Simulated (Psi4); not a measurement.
# M06-L/def2-SVPD run of C2H4O2 (glycolaldehyde)

Aim: the vertical electron affinity of C2H4O2 (glycolaldehyde) at M06-L/def2-SVPD, from 2 runs. 

The calculation is run with Psi4 1.11.

4 further runs of the same task are left out: 2 that didn't finish, 2 set aside as unsound or not needed.

**Experimental background.**

Glycolaldehyde, HOCH₂–CHO, is held in its most stable form by an internal hydrogen bond from the hydroxyl group to the carbonyl oxygen, which closes a five-membered ring with a planar heavy-atom frame.

The geometry is probed most sharply by the rotational constants of four deuterated species, obtained by submillimetre-wave spectroscopy of the gas at room temperature and about 1.5 Pa. In the ground vibrational state, A, B and C are 17490.682, 6499.726 and 4882.948 MHz for CH₂OD–CHO; 16987.804, 6385.431 and 4843.812 MHz for CHDOH–CHO; 17150.997, 6362.875 and 4778.922 MHz for CH₂OH–CDO; and 15862.454, 6233.231 and 4663.584 MHz for CHDOH–CDO [1]. The fit uncertainties are about 0.0002 MHz or less [1]. The differences between the sets are isotopic, so each must be compared with a calculation using the matching masses. In the CHD species, either position of the deuterium gives the same constants, since the two forms are mirror images. Vibrational averaging separates all these constants from equilibrium ones by far more than the fit uncertainties, typically by up to about 1%.

The charge distribution is represented by a total dipole moment of 2.34 ± 0.01 D for the monomer, a microwave value quoted from earlier work [2].

The hydrogen bond shows directly in the O–H stretching fundamental, at 3549 cm⁻¹ in the infrared spectrum of the monomer cooled in a supersonic helium expansion [2]. At low concentration this is the only peak seen in that region, dimer peaks appearing at lower wavenumber as the concentration rises [2]. Anharmonicity places the fundamental roughly 5% below a harmonic wavenumber.

The soft motions of the ring are known from microwave estimates, also quoted from earlier work: 195 ± 30 cm⁻¹ for the puckering mode ν₁₈ (A″), 260 ± 40 cm⁻¹ for the hydrogen-bond breathing mode ν₁₂ (A′), and about 313 cm⁻¹ for ν₁₇ (A″), the mode closest to a hydrogen-bond libration [2]. The error ranges of the first two just overlap.

Sources

[1] "The submillimeter spectrum of deuterated glycolaldehydes" (2012, arXiv:1203.0899)
[2] "Molecular Recognition in Glycolaldehyde, the Simplest Sugar: Two Isolated Hydrogen Bonds Win Over One Cooperative Pair" (2012, doi:10.1002/open.201200031)

The runs below aren't set against these values.

**1. Starting point**

C2H4O2 has 8 atoms, charge 0, and is taken as a singlet. As SMILES, `O=CCO`. Geometry: relaxed at PBE0-D4/def2-TZVP. This is one conformer, not always the lowest.

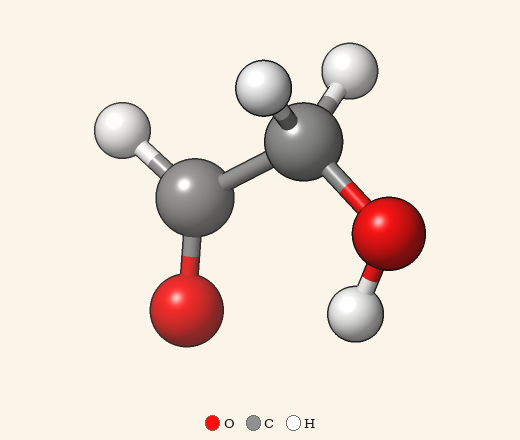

Viewed from a chosen angle; oxygen red, carbon grey, hydrogen white.

**2. A single-point energy at M06-L/def2-SVPD**

Contents of input.inp:

```
memory 1600 MB

molecule {
  0 1
  O     -0.677400    -0.184900    -1.577900
  C      0.186000     0.292000    -0.889600
  C      0.244700     0.041200     0.584700
  O     -0.787900    -0.777200     1.017500
  H      0.977600     0.938900    -1.315800
  H      1.230800    -0.397100     0.808100
  H      0.225200     1.020400     1.089600
  H     -1.306900    -0.990500     0.227600
  units angstrom
  symmetry c1
}

set {
  basis def2-SVPD
  puream true
  e_convergence 1e-09
  d_convergence 1e-08
  scf_type pk
  dft_radial_points 99
  dft_spherical_points 590
}

energy('m06-l')
```

On the command line:

```console
$ psi4 -n 1 input.inp input.out
```

input.out:

```text
[...]
  Running in c1 symmetry.
[...]
  Nuclear repulsion =  120.277890897721292
[...]
  Multiplicity = 1
[...]
  Nalpha       = 16
  Nbeta        = 16
[...]
    Number of basis functions: 118
[...]
   @RKS iter   1:  -228.59585995070015   -1.91259e-01   6.62559e-03 DIIS/ADIIS
[...]
   @RKS iter  12:  -228.85986315236278   -8.86757e-12   7.64444e-09 DIIS
[...]
    Orbital Energies [Eh]
    ---------------------
    Doubly Occupied:
       1A    -19.004043     2A    -18.988892     3A    -10.168849
       4A    -10.132735     5A     -1.042869     6A     -0.998607
       7A     -0.706576     8A     -0.562098     9A     -0.498890
      10A     -0.458739    11A     -0.452683    12A     -0.404125
      13A     -0.370072    14A     -0.337187    15A     -0.259375
      16A     -0.254882
[...]
  @RKS Final Energy:  -228.85986315236278
   => Energetics <=
    Nuclear Repulsion Energy =            120.2778908977212922
    One-Electron Energy =                -549.8349838773061720
    Two-Electron Energy =                 230.1558853135644540
    DFT Exchange-Correlation Energy =     -29.4586554863423586
    Empirical Dispersion Energy =           0.0000000000000000
    VV10 Nonlocal Energy =                  0.0000000000000000
    Total Energy =                       -228.8598631523627773
[...]
 Multipole Moments:
 ------------------------------------------------------------------------------------
     Multipole            Electronic (a.u.)      Nuclear  (a.u.)        Total (a.u.)
 ------------------------------------------------------------------------------------
 L = 1.  Multiply by 2.5417464519 to convert [e a0] to [Debye]
 Dipole X            :         -1.3538791            2.1223770            0.7684979
 Dipole Y            :         -0.6776358            1.2086833            0.5310475
 Dipole Z            :         -1.4258864            1.4957026            0.0698162
 Magnitude           :                                                    0.9367362
[...]
```

Wall time 92 s (1 thread of Intel Xeon Platinum 8259CL at 2.50GHz (Skylake/Cascade Lake), shared host); peak memory 0.71 GiB.

**3. The doublet anion at the same level**

Contents of calc.in:

```
memory 1600 mb

molecule {
  -1 2
  O     -0.677400    -0.184900    -1.577900
  C      0.186000     0.292000    -0.889600
  C      0.244700     0.041200     0.584700
  O     -0.787900    -0.777200     1.017500
  H      0.977600     0.938900    -1.315800
  H      1.230800    -0.397100     0.808100
  H      0.225200     1.020400     1.089600
  H     -1.306900    -0.990500     0.227600
  symmetry c1
}

set globals {
  basis def2-SVPD
  reference uks
  puream true
  e_convergence 1e-09
  d_convergence 1e-08
  scf_type pk
  dft_radial_points 99
  dft_spherical_points 590
  maxiter 200
}

energy_value, wavefunction = energy("m06-l", return_wfn=True)
oeprop(wavefunction, "WIBERG_LOWDIN_INDICES", "MULLIKEN_CHARGES", "DIPOLE", title="M06-L")
print_variables()
```

On the command line:

```console
$ psi4 calc.in calc.out -n 1
```

calc.out:

```text
[...]
  Running in c1 symmetry.
[...]
  Nuclear repulsion =  120.277890897721292
[...]
  Multiplicity = 2
[...]
  Nalpha       = 17
  Nbeta        = 16
[...]
    Number of basis functions: 118
[...]
   @UKS iter   1:  -228.33734615439465    6.72550e-02   8.31302e-03 ADIIS/DIIS
[...]
   @UKS iter  16:  -228.81179217319431   -1.08002e-12   2.95999e-09 DIIS
[...]
   @S^2 Observed:                7.552444149E-01
[...]
    Orbital Energies [Eh]
    ---------------------
    Alpha Occupied:
       1A    -18.783215     2A    -18.690078     3A     -9.899327
       4A     -9.834321     5A     -0.801203     6A     -0.740852
       7A     -0.459620     8A     -0.322140     9A     -0.242534
      10A     -0.221642    11A     -0.221420    12A     -0.140513
      13A     -0.111287    14A     -0.106482    15A     -0.051995
      16A      0.015343    17A      0.170214
    Alpha Virtual:
      18A      0.196383    19A      0.215637    20A      0.223785
      21A      0.246136    22A      0.264990    23A      0.283188
      24A      0.290978    25A      0.300948    26A      0.309968
[...]
  @UKS Final Energy:  -228.81179217319431
   => Energetics <=
    Nuclear Repulsion Energy =            120.2778908977212922
    One-Electron Energy =                -557.9438318194008843
    Two-Electron Energy =                 238.6206533140236843
    DFT Exchange-Correlation Energy =     -29.7665045655384226
    Empirical Dispersion Energy =           0.0000000000000000
    VV10 Nonlocal Energy =                  0.0000000000000000
    Total Energy =                       -228.8117921731943056
[...]
 Multipole Moments:
 ------------------------------------------------------------------------------------
     Multipole            Electronic (a.u.)      Nuclear  (a.u.)        Total (a.u.)
 ------------------------------------------------------------------------------------
 L = 1.  Multiply by 2.5417464519 to convert [e a0] to [Debye]
 Dipole X            :         -2.0930993            2.1223770            0.0292777
 Dipole Y            :         -1.3436072            1.2086833           -0.1349239
 Dipole Z            :         -0.7110763            1.4957026            0.7846263
 Magnitude           :                                                    0.7966807
[...]
  Mulliken Charges: (a.u.)
   Center  Symbol    Alpha    Beta     Spin     Total
       1     O     4.41623  4.10466  0.31156 -0.52089
       2     C     3.32532  2.55984  0.76548  0.11484
       3     C     2.55005  2.65169 -0.10164  0.79825
       4     O     4.24384  4.24473 -0.00090 -0.48857
       5     H     0.77827  0.84781 -0.06954 -0.62608
       6     H     0.63271  0.58342  0.04929 -0.21613
       7     H     0.63257  0.58361  0.04896 -0.21619
       8     H     0.42101  0.42422 -0.00321  0.15477
   Total alpha = 17.00000, Total beta = 16.00000, Total charge = -1.00000
[...]
```

Run time: 2.8 min. Hardware: 1 thread of Intel Xeon Platinum 8259CL at 2.50GHz (Skylake/Cascade Lake), shared host; peak memory 0.71 GiB.

**4. What came out**

At M06-L/def2-SVPD:

| quantity | value |
| --- | --- |
| singlet C2H4O2: total energy | -228.85986 Eh |
| singlet C2H4O2: dipole moment | 2.38 D |
| singlet C2H4O2: HOMO energy | -6.94 eV |
| singlet C2H4O2: LUMO energy | -2.05 eV |
| singlet C2H4O2: HOMO–LUMO gap | 4.89 eV |
| doublet anion: total energy | -228.81179 Eh |
| doublet anion: HOMO energy (highest over α and β) | 4.63 eV |
| doublet anion: LUMO energy (lowest over α and β) | 5.28 eV |
| doublet anion: ⟨S²⟩ | 0.755 |
| vertical electron affinity (to the doublet anion) | -1.308 eV |

**Reading.** The anion lies 1.31 eV (126 kJ/mol) above the neutral: the electron isn't bound at this level, and such a value depends on the basis. The HOMO (doublet anion) lies at positive energy, 4.63 eV, as semi-local functionals often give for anions; only total energies tell whether the electron is bound.
